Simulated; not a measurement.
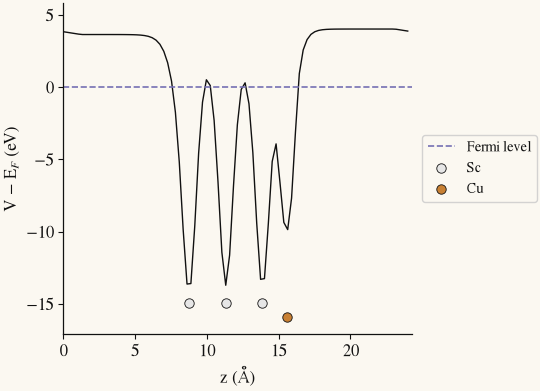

The picture comes from a calculation with the program.

Plane-averaged electrostatic potential energy of an electron across the slab; circles at the bottom mark the heights of the atoms.

Input of the run:

```
crystal:
  lattice:
    - [3.2186815774, 0.0, 0.0]
    - [-1.6093407887, 2.7874600127, 0.0]
    - [0.0, 0.0, 24.2560850061]
  atoms:
    - { symbol: Sc, position: [0.6666666667, 0.3333333333, 0.3504275318] }
    - { symbol: Sc, position: [0.3333333333, 0.6666666666, 0.4557152572] }
    - { symbol: Sc, position: [0.0, 0.0, 0.5608268077] }
    - { symbol: Cu, position: [0.0, 0.5, 0.6309224137] }
basis:
  ecutwfc: 420
kpoints:
  mp_grid: { grid: [9, 9, 1] }
hamiltonian:
  xc: pbesol
scf:
  occupations: { method: gaussian, width: 0.1 }
output:
  forces: true
  stress: true
  eigenvalues: true
efield:
  axis: 3
  dipole_correction: true
```

Read off the work function of each face.

Answer. The work function is 4.02 eV at the right face and 3.64 eV at the left.

Do the two faces differ, and what does that say about the slab's dipole?

Answer. The vacuum levels differ by 0.38 eV, so the slab carries a dipole along its normal.

How thick are slab and vacuum?

Answer. The outermost atoms are 6.8 Å apart, which leaves 17.5 Å of vacuum in a cell 24.3 Å high.

The atoms aren't at rest in this cell (largest force 1.8 eV/Å), so the relaxed material can differ.

Cost: the PBEsol single point behind this (4 atoms in its input) needed 18 s of wall time on one thread (processor not recorded). The program was a development build.
